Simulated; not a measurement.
# Atoms in KFe₂As₂

KFe₂As₂ in the tetragonal space group I4/mmm, with a = 3.782 Å and c = 14.537 Å. Cell and atoms were relaxed with RPBE.

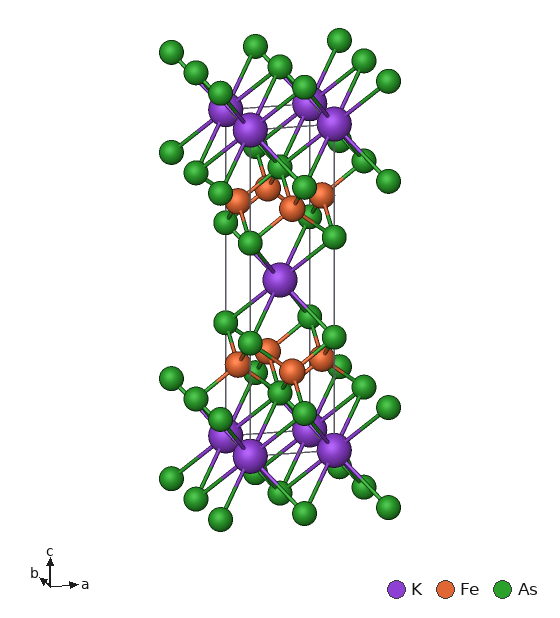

The frame is the conventional cell. Atoms beyond the cell are drawn where they complete the neighbours of those inside.

## Questions

1. By how many As atoms is K surrounded, and in which shape?
2. By how many As atoms is Fe surrounded, and in which shape?
3. And seen from As: to which atoms is it bound?

## Answers

1. Eight As, at the corners of a distorted cube, 3.48 Å away.
2. Four As, at the corners of a tetrahedron, 2.36 Å away.
3. To four Fe and four K.

Measured cost: 1.9 min on 8 threads of Arm Neoverse V2, shared host (cell relaxation, RPBE, spin-polarised, KFe2As2, 5 atoms, k-mesh 8×8×8, cutoff 420 eV).
